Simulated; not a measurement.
# BaO₂: band edges and thermopower

BaO₂ in the orthorhombic space group Cmmm; a = 3.909 Å, b = 6.816 Å and c = 3.460 Å. Bands from the unnamed code (LDA, 12 × 12 × 12 k-points) were interpolated to a fine mesh. The Boltzmann equation is solved for rigid bands with a constant relaxation time τ.

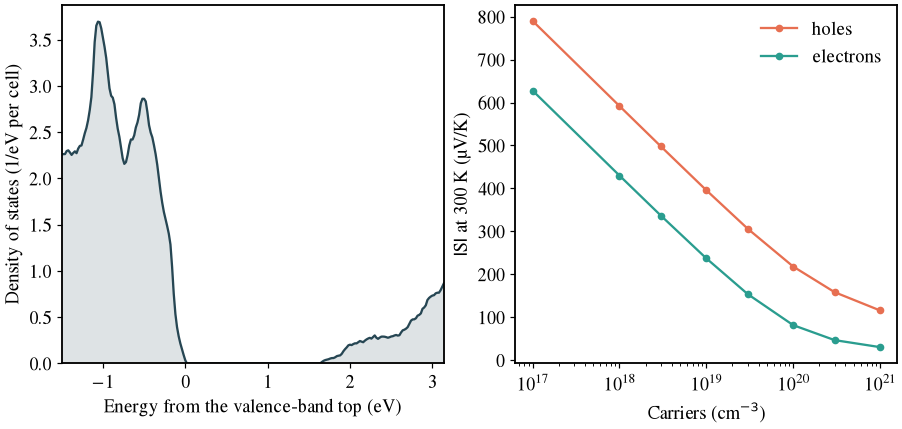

The computed gap is 1.64 eV; gaps from LDA are as a rule too small. Within 0.3 eV of the edges of the gap the cell has 0.27 states below and 0.020 above, both spins counted. Where an edge holds more states, the same number of carriers leaves the Fermi level further out of the band, so |S| is larger for holes: 218 against 82 µV/K for electrons at 10²⁰ cm⁻³. The run says nothing on whether this crystal structure is the stable one.

Wall times in the study that this comes from, which may hold more runs than are used here (unnamed code, LDA, BaO2, 3 atoms, cutoff 420 eV), all on 4 threads of Arm Neoverse V2, shared host:

| run | k-mesh | dense mesh | wall time |
| --- | --- | --- | --- |
| SCF | 6×6×6 | – | 1.1 s |
| relaxation of atoms | 8×8×8 | – | 4.3 s |
| SCF, dense-mesh levels and bands, from a saved state | 8×8×8 | 12×12×12 | 3.2 s |
| SCF and states at listed k-points, from a saved state | 8×8×8 | – | 2.4 s |

Each time is that of one step. Some steps read the files of earlier runs, which need not all be listed here.
